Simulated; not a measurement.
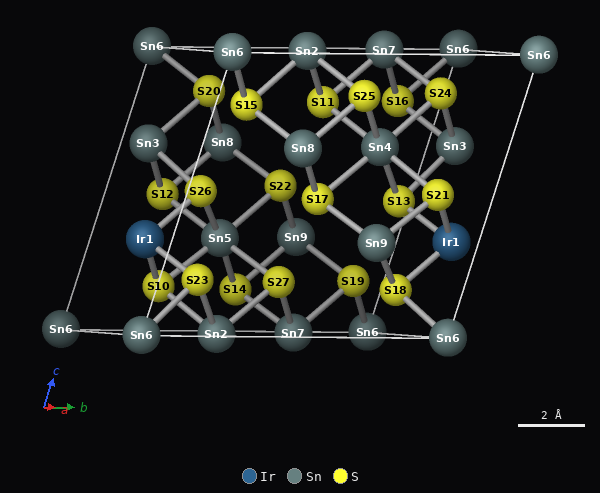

Fig. 1: The starting structure (ball-and-stick view of the cell of the calculation, seen at an oblique angle; atoms are numbered from 1 in the order of the input). An atom can appear more than once, as a periodic image. Near neighbours in the periodic cell (some may lie outside the picture): Ir has 6 S at 2.39 Å; Sn has 6 S at 2.57 to 2.62 Å; S has 1 Ir at 2.39 Å and 2 Sn at 2.59 Å; S has 3 Sn at 2.57 to 2.62 Å.

## Geometry relaxation of Sn8IrS18 (charge −1) (part 1 of 3)

The run: geometry relaxation of Sn8IrS18 (defect cell, 27 atoms in the cell, total charge −1). Method and program: DFT PBE, scalar-relativistic, plane waves, PAW, spin-polarised.

The structure derives from a Materials Project entry. It belongs to a series of runs on one base structure; here: Ir on a Sn site (a), charge -1, atoms relaxed at the host's cell, started again with a moment of 2 μB. Figures and captions count atoms from 1; the log counts them from 0 in places.

Input file:
```yaml
crystal:
  lattice:
    - [-5.5546873704, -3.2070002486, -6.8276761257]
    - [0.0, 6.4140004972, -6.8276761257]
    - [5.5546873704, -3.2070002486, -6.8276761257]
  atoms:
    - { symbol: Ir, position: [0.6678664609, 8.79496e-05, 0.3341301022], spin: 2.0 }
    - { symbol: Sn, position: [0.6678530261, 0.3315737732, 0.0026397916] }
    - { symbol: Sn, position: [0.3363800611, 8.82522e-05, 0.6656180417] }
    - { symbol: Sn, position: [0.6678574684, 0.6686072196, 0.6656269528] }
    - { symbol: Sn, position: [0.3363844498, 0.3315697126, 0.334133387] }
    - { symbol: Sn, position: [-0.0006617062, 8.70558e-05, 0.0026387501] }
    - { symbol: Sn, position: [0.3371604266, 0.6694004727, 0.0034518627] }
    - { symbol: Sn, position: [0.9985380294, 0.330764433, 0.6648041138] }
    - { symbol: Sn, position: [0.9993455028, 0.6686002738, 0.334132974] }
    - { symbol: S, position: [0.4995606881, 0.1384285469, 0.1658382356] }
    - { symbol: S, position: [0.4841764808, 0.4850065994, 0.8190429326] }
    - { symbol: S, position: [0.1477657952, 0.1497657705, 0.4838064358] }
    - { symbol: S, position: [0.4995727095, 0.8317957957, 0.4724718731] }
    - { symbol: S, position: [0.1527764139, 0.484996319, 0.1504535657] }
    - { symbol: S, position: [0.8175342461, 0.1497637337, 0.8140285552] }
    - { symbol: S, position: [0.1527726838, 0.8164087999, 0.8190430051] }
    - { symbol: S, position: [0.8175360039, 0.4799897824, 0.4838129766] }
    - { symbol: S, position: [0.8062054933, 0.8317826633, 0.1658300628] }
    - { symbol: S, position: [0.1879541656, 0.8504075138, 0.1844495754] }
    - { symbol: S, position: [0.1829384491, 0.183768953, 0.8492125774] }
    - { symbol: S, position: [0.8361683162, 0.8617421616, 0.5024278669] }
    - { symbol: S, position: [0.1829442188, 0.5151669256, 0.5178142206] }
    - { symbol: S, position: [0.836165212, 0.1683911056, 0.1957742855] }
    - { symbol: S, position: [0.5181717356, 0.8504053588, 0.8542453734] }
    - { symbol: S, position: [0.8515350622, 0.5151707679, 0.8492166134] }
    - { symbol: S, position: [0.5295340806, 0.1683809102, 0.5024250866] }
    - { symbol: S, position: [0.5181748947, 0.5201896899, 0.1844481621] }
  host:
    lattice:
      - [3.7031249136, 0.0, 0.0]
      - [-1.8515624568, 3.2070002486, 0.0]
      - [0.0, 0.0, 6.8276761257]
    atoms:
      - { symbol: Sn, position: [0.0, 0.0, 0.0] }
      - { symbol: S, position: [0.3333333333, 0.6666666667, 0.2164499894] }
      - { symbol: S, position: [0.6666666667, 0.3333333333, 0.7835500106] }
total_charge: -1
basis:
  ecutwfc: 420
  xc_grid: 2
kpoints:
  mp_grid: { grid: [2, 2, 2], shift: [0.5, 0.5, 0.5] }
hamiltonian:
  xc: pbe
scf:
  occupations: { method: gaussian, width: 0.01 }
output:
  forces: true
  stress: false
  eigenvalues: true
  populations: true
  charged_corrections:
    defect_position: [0.66666667, 0.0, 0.33333333]
    epsilon: [[16.679, 0.0, 0.0], [0.0, 16.679, 0.0], [0.0, 0.0, 3.6595]]
  write_density: true
  write_potential: true
  elf: true
  volumetric_format: npy
magnetization:
  spin_polarized: true
relax:
  adjacent_minimum: "off"
  f_tol: 0.025
  max_steps: 45
```

Hardware: 4 threads of Oxide Virtual Turin-like (Zen 5), 32 GiB of memory available, shared host.

Launch command:
```bash
dft run input.yaml --threads 4 --pin off --max-ram 10240MiB --backend cpu --events-out ev --progress --plain --runs-dir out
```

What the program printed:
```
Warning: the atoms were moved onto the symmetric positions of the space group found under crystal.symmetry.tolerance 1.0e-5 (fractional; no operation is sought that the atoms, as they stand in a round, miss by more than twice it, and no atom is moved by as much as it), and the run uses the moved positions. Before a round's move an operation carried an atom to 1.75e-4 Å from where it should land, the largest such distance. Atom 1 (counting from 0) moved farthest, by 8.76e-5 Å; the longest move in fractions of the cell, of whichever atom, is 0.76 of the tolerance, in 1 round. To run the atoms as typed, lower crystal.symmetry.tolerance until the operations that they miss are no longer found, or set crystal.symmetry.detect: false (a key that needs symmetry detection or time reversal refuses this as the deck is read). The positions used, in the order of the run's atom list: position: [0.6678664609, 8.723256666669879e-5, 0.3341308192333333]; position: [0.66785524725, 0.3315785696666666, 0.0026452989333333975]; position: [0.33638225545, 8.902626666670028e-5, 0.6656156704833334]; position: [0.66785524725, 0.6686017122666668, 0.6656221563333332]; position: [0.33638225545, 0.33157208381666675, 0.33413261293333335]; position: [-0.0006581017000000238, 8.822156666671183e-5, 0.002641305283333374]; position: [0.3371604266, 0.6694043743666667, 0.003447961033333343]; position: [0.9985380294, 0.3307624800666667, 0.6648060667333333]; position: [0.9993418983, 0.6685977186166667, 0.3341318082333333]; position: [0.4995666988, 0.13842841666666664, 0.1658388089833333]; position: [0.4841764808, 0.48500297266666664, 0.8190465593333334]; position: [0.1477657952, 0.1497643098166667, 0.48380789648333333]; position: [0.4995666988, 0.8317952223166667, 0.47247200333333333]; position: [0.15277454885, 0.4849978687166668, 0.15045297613333336]; position: [0.817535125, 0.14976656181666662, 0.8140309621333333]; position: [0.15277454885, 0.8164093894666667, 0.8190414553833333]; position: [0.817535125, 0.47998737546666664, 0.4838101484833333]; position: [0.8062054933, 0.8317845697166667, 0.16582815638333326]; position: [0.1879541656, 0.8504067512666666, 0.18445033793333335]; position: [0.18294133395, 0.1837697934666667, 0.8492115448333333]; position: [0.8361667641, 0.8617364302166667, 0.5024312795833333]; position: [0.18294133395, 0.5151679581666666, 0.5178133801333333]; position: [0.8361667641, 0.16838769291666666, 0.19578001688333335]; position: [0.51817331515, 0.8504049671166667, 0.8542393249833333]; position: [0.8515350622, 0.5151718973166667, 0.8492154839833334]; position: [0.5295340806, 0.16838120506666665, 0.5024247917333333]; position: [0.51817331515, 0.5201957383166667, 0.18444855378333333]; The lattice was moved too: crystal.lattice keeps the space group found at crystal.symmetry.tolerance 1.0e-5 only nearly: the operation that it misses by the most changes a squared length by the fraction 1.91e-11. The run uses the lattice that is a stretch of the typed one, with no rotation, onto the one that keeps every operation to a double's rounding (on a very oblique basis the stretch itself rounds by more); the deck's lattice vector that moved farthest moved by 3.06e-11 Å. To run the lattice as typed, set crystal.symmetry.detect: false, as for the atoms. crystal.lattice made exact, in Å and degrees: [[-5.554687370415305, -3.207000248573491, -6.8276761257], [-1.5305110872503413e-11, 6.4140004971734905, -6.8276761257], [5.55468737043061, -3.2070002486, -6.8276761257]]. Pasted over the deck's crystal.lattice, beside positions in fractional coordinates, it runs the same cell (given as lengths and angles, that cell in the form's own orientation, a rigid turn of the misfit's size from the one run here, for which a checkpoint.post_process_only pass over this run's state can be refused: where this run relaxes nothing, give such a pass this deck's own crystal.lattice, as typed; behind a relaxation, as crystal.lattice, the state's own cell, identity.cell in its checkpoint.json), and a matrix so pasted ends this notice, except on a very skew basis of the lattice, where the rounding of the pasted numbers themselves can read as a misfit: the cell is then moved again, and that move is told again. The lattice as run is in this notice's lattice.as_run_ang field (Run.prep()["deck_notices"] in Python, the deck_notice line of an events file, deck_notices of dft run --dry-run=json, or deck_notices in record.json in the deck's checkpoint.write directory).
Warning: at least one further symmetry operation maps every atom of the structure, as the run holds it, onto an atom to within 2.30e-5 (fractional), and is not used: no operation is sought that the atoms, as the run holds them, miss by more than 2.00e-5, twice crystal.symmetry.tolerance (1.0e-5). The run uses 2 unitary operations. The run imposes no operation that its atoms and lattice do not hold. Figures that only the operations left out would make equal are not made equal, and some can differ by far more than the structure misses those operations by: interpolated phonon frequencies and what the tetrahedron methods give by atom among them (crystal.symmetry.tolerance lists what is known). If the more symmetric structure is meant (of a frozen-density pass: in the run whose state it reads), write the positions to more decimals or symmetrise them. If the atoms are displaced on purpose, the operation is rightly left out
Engine: dft, x86_64-unknown-linux-gnu
Pseudopotentials: kind: paw
Pseudopotential: Ir, paw, valence charge 17, recommended cutoff 420 eV (normal), Ir.paw
Pseudopotential: Sn, paw, valence charge 14, recommended cutoff 420 eV (normal), Sn.paw
Pseudopotential: S, paw, valence charge 6, recommended cutoff 420 eV (normal), S.paw
Functional definition: PBE
  parameter kappa = 0.804
  parameter beta = 0.06672455060314922
  exchange = pbe_x(kappa = kappa, mu = beta*pi^2/3)
  correlation = pbe_c(beta = beta)
Crystal: 27 atoms, lattice volume = 729.765 Å³
Basis set: ecut = 420 eV, 14267 PW (Γ), exchange–correlation on 128×128×128 points (8 copies of the dense FFT grid, shifted against one another)
Bands: 147, of which v1, the nominal top of the filled ones, is band 119 counted from 1 (118 counted from 0)
Symmetry: 2 space group operations
Space group: Cm (ITA 8), of the structure as read, at distance tolerance 9.0e-5 Å
Magnetic group: BNS 8.32 (UNI 39), of the structure as read, at distance tolerance 9.0e-5 Å
k-points: 3 of 8 (time reversal used)
Non-local potential: Ir, projectors of the file, l = 0: 3, l = 1: 2, l = 2: 2, l = 3: 1
Non-local potential: Sn, projectors of the file, l = 0: 2, l = 1: 2, l = 2: 2, l = 3: 2
Non-local potential: S, projectors of the file, l = 0: 2, l = 1: 2, l = 2: 2
PAW form: soft (Blöchl's): semilocal exchange-correlation on the pseudo side does not see the compensation charge
PAW one-centre angular grid: Ir, 590 points (default); XC on 64 Gauss nodes
PAW one-centre angular grid: Sn, 590 points (default); XC on 64 Gauss nodes
PAW one-centre angular grid: S, 110 points (default); XC on 64 Gauss nodes
Initial density: superposition of atomic densities (chi_scale 0.1, normalization cell, long waves kept (reshape's long-wave potential 0.21 eV rms))
Starting moments: Σ|m| = 2 μB on 1 of 27 sites
Initial wavefunctions: pseudopotential atomic-orbital guess
Functional: x = pbe(κ = 0.804, μ = 0.2195149727645171), c = pbe(β = 0.06672455060314922)
SCF iter   1: F=—  HF=-76374.903281 eV  |F-HF|=—  |Δ(HF+E_count)|=         —  Δρ=2.56e-2 (↑2.56e-2 ↓1.74e-2)  dr2=2.52e1  dr2_m=2.98e-1  M=0.000 μB ∫|m|=2.069 μB  β_m=0.30  ethr=3.10e-3  ⟨swp⟩=6.0  Hψ=3396  notcnv=0  defer=45
Mixer restart at iter 1: flushing history
preconditioner: auto → Resta (q_TF=auto, 2.264 Å⁻¹)  ε∞=3.1  [insulator: Δε(μ)=0.333 eV  Ē_g=14.470 eV  σ=0.010 eV  W_gap=1.00  n_scr=148 (ndim 8)  ℏωp=20.8 eV  f_vac=0.149  D(μ)=0.00/eV (n_scr^D=0)  ε∞_Penn≈3.1]
spin=Collinear: Resta preconditioning applied to the charge; magnetization (m = ρ↑ − ρ↓) channel mixes plain (no charge-response kernel on spin).
SCF iter   2: F=—  HF=-76370.992263 eV  |F-HF|=—  |Δ(HF+E_count)|=    3.91e0  Δρ=1.39e-2 (↑1.39e-2 ↓1.18e-2)  dr2=3.70e0  dr2_m=2.53e-1  M=0.000 μB ∫|m|=1.538 μB  β_m=0.39  ethr=3.10e-3  ⟨swp⟩=3.0  Hψ=1812  notcnv=0  defer=123
SCF iter   3: F=—  HF=-76370.891076 eV  |F-HF|=—  |Δ(HF+E_count)|=   1.01e-1  Δρ=8.71e-3 (↑7.16e-3 ↓8.71e-3)  dr2=8.56e-1  dr2_m=1.56e-1  M=0.000 μB ∫|m|=1.036 μB  β_m=0.67  ethr=1.55e-3  ⟨swp⟩=3.3  Hψ=1410  notcnv=0  defer=124
SCF iter   4: F=—  HF=-76371.693980 eV  |F-HF|=—  |Δ(HF+E_count)|=   8.03e-1  Δρ=2.22e-3 (↑1.91e-3 ↓2.22e-3)  dr2=5.08e-2  dr2_m=2.09e-2  M=0.000 μB ∫|m|=0.420 μB  β_m=0.72  ethr=3.60e-4  ⟨swp⟩=2.8  Hψ=1461  notcnv=0  defer=124
SCF iter   5: F=—  HF=-76371.766415 eV  |F-HF|=—  |Δ(HF+E_count)|=         —  Δρ=1.14e-3 (↑1.14e-3 ↓9.16e-4)  dr2=6.73e-3  dr2_m=6.46e-3  M=0.000 μB ∫|m|=0.102 μB  β_m=0.72  ethr=2.14e-5  ⟨swp⟩=3.7  Hψ=1458  notcnv=0  defer=120
Mixer restart at iter 5: flushing history
SCF iter   6: F=—  HF=-76371.768660 eV  |F-HF|=—  |Δ(HF+E_count)|=   2.25e-3  Δρ=4.73e-4 (↑4.24e-4 ↓4.73e-4)  dr2=2.11e-3  dr2_m=1.16e-3  M=0.000 μB ∫|m|=0.049 μB  β_m=0.79  ethr=2.83e-6  ⟨swp⟩=2.3  Hψ=1522  notcnv=0  defer=120
SCF iter   7: F=—  HF=-76371.768925 eV  |F-HF|=—  |Δ(HF+E_count)|=   2.65e-4  Δρ=2.40e-4 (↑2.40e-4 ↓1.64e-4)  dr2=1.16e-3  dr2_m=1.87e-4  M=0.000 μB ∫|m|=0.023 μB  β_m=0.79  ethr=8.85e-7  ⟨swp⟩=2.0  Hψ=1486  notcnv=0  defer=120
SCF iter   8: F=—  HF=-76371.768958 eV  |F-HF|=—  |Δ(HF+E_count)|=   3.29e-5  Δρ=2.96e-5 (↑2.40e-5 ↓2.96e-5)  dr2=3.20e-5  dr2_m=1.52e-6  M=0.000 μB ∫|m|=0.004 μB  β_m=0.72  ethr=4.89e-7  ⟨swp⟩=2.0  Hψ=1437  notcnv=0  defer=120
SCF iter   9: F=—  HF=-76371.768965 eV  |F-HF|=—  |Δ(HF+E_count)|=   7.07e-6  Δρ=1.04e-5 (↑8.92e-6 ↓1.04e-5)  dr2=2.06e-6  dr2_m=3.40e-7  M=0.000 μB ∫|m|=0.002 μB  β_m=0.86  ethr=1.34e-8  ⟨swp⟩=2.0  Hψ=1358  notcnv=0  defer=120
SCF iter  10: F=-76371.768971 eV  HF=-76371.768971 eV  |F-HF|=4.71e-8  |Δ(HF+E_count)|=   5.80e-6  Δρ=2.96e-6 (↑2.96e-6 ↓2.21e-6)  dr2=4.52e-7  dr2_m=5.40e-9  M=0.000 μB ∫|m|=0.000 μB  ethr=8.64e-10  ⟨swp⟩=17.2  Hψ=8070  notcnv=0
WARN: the starting moments were not kept: the SCF closed with an absolute magnetisation of 2.4e-4 μB, where they sum to 2 μB in size (1 site). That is at most 0.1 of that sum. Measured as dr2_m measures the in/out step, that magnetisation stands 9.0e-10 eV from none, at or under the dr2_threshold of 1.6e-5 eV: it is no larger than a step whose dr2_m would equal this threshold. The system may hold no moment; this SCF shows only that its start led to no more than that. To try another start: raise the starting moments (crystal.atoms[].spin, magnetization.per_species, magnetization.initial_magnetization, or on a non-collinear deck that types none of these the spinor_matrix: blocks that start its atoms; where the total moment is fixed, keep their sum and leave initial_magnetization as it is; typed ones take the place of any that the run laid by itself, positive ones on a crystal's lanthanoids without a Hubbard term where scf.initial_density.shell_occupations: [] is typed) or, if the notice of its spin-set hold's release reads "site moments contracting" or "site moments show no strong build", lengthen the hold (scf.mixing.spin_hold: { on: { confirm: 4 } }). Each may lead to a state that holds a moment. A second SCF, from the converged charge density, with the starting moments and any scf.initial_density.shell_occupations laid on it anew, would have followed, and was not run: the deck does not ask for one (magnetization.retry_lost_moments is false, the default). To let it run, set magnetization.retry_lost_moments: true and run the deck again, where that key's refused combinations let it; where memory then withholds it, that run's warning says so.
SCF 1 converged in 10 iterations: F = -76371.768971 eV  dr2 = 4.52e-7
  greatest PAW one-centre occupation: 1.000 electrons in one spin orbital (limit 2), on the Ir atom at site 0 (counted from 0), in its partial waves of l = 0
relax step   1: F+E_penalty+E_count = -76371.76897075 eV  Δ(F+E_penalty+E_count) = +0.000e0 eV  max|allowed force component| = 8.851e-3 eV/Å  Δτ_max = 0.0000 Å  (10 SCF iters, dr2 threshold 1.56e-5 eV, accepted)
Initial density: handed on by an earlier stage of this run
Starting moments: Σ|m| = 2 μB on 1 of 27 sites; this step starts from the density that it was given
Initial wavefunctions: those handed on with the density
iter 1 solved again at ethr=1.71e-10 eV; its pass at ethr=3.10e-3 eV (dr2=4.07e-7 eV) is discarded
```

Run time: the PBE relaxation behind this (27 atoms in its input) took 49 s of wall time on 4 threads of virtual AMD Turin (Zen 5). The machine was shared, and the program was a development build.
